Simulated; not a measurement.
# SiC: thermal expansion from first principles

Moissanite 3C (SiC), cubic, space group F4̄3m (No. 216), with a = 4.402 Å. Computed with RPBE phonons from the program in the quasi-harmonic approximation.

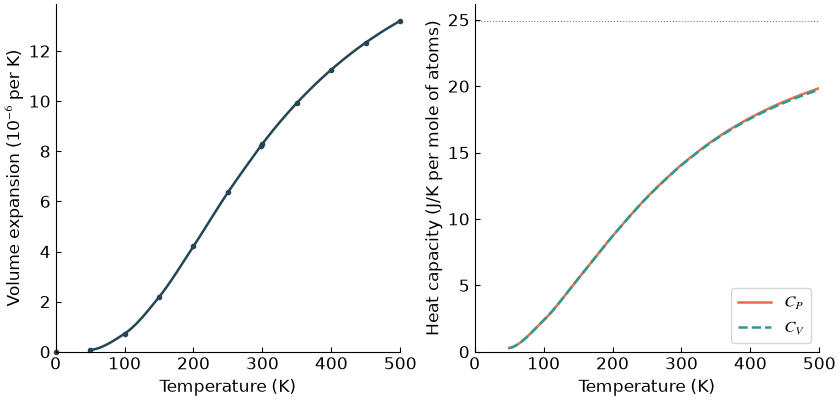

At 300 K the volume grows by 8.3 × 10⁻⁶ per kelvin, which is 2.8 × 10⁻⁶ for a length. At 500 K the heat capacity at constant pressure exceeds that at constant volume by 0.11 J/K per mole of atoms. The quasi-harmonic approximation behind this lets the phonons depend on the volume and on nothing else, which fails near melting.

Measured cost: 13 min on 2 threads of Arm Neoverse V2, shared host (DFPT phonons and thermal expansion, RPBE, SiC, 2 atoms, k-mesh 12×12×12, cutoff 487.2 eV, q-mesh 4×4×4).
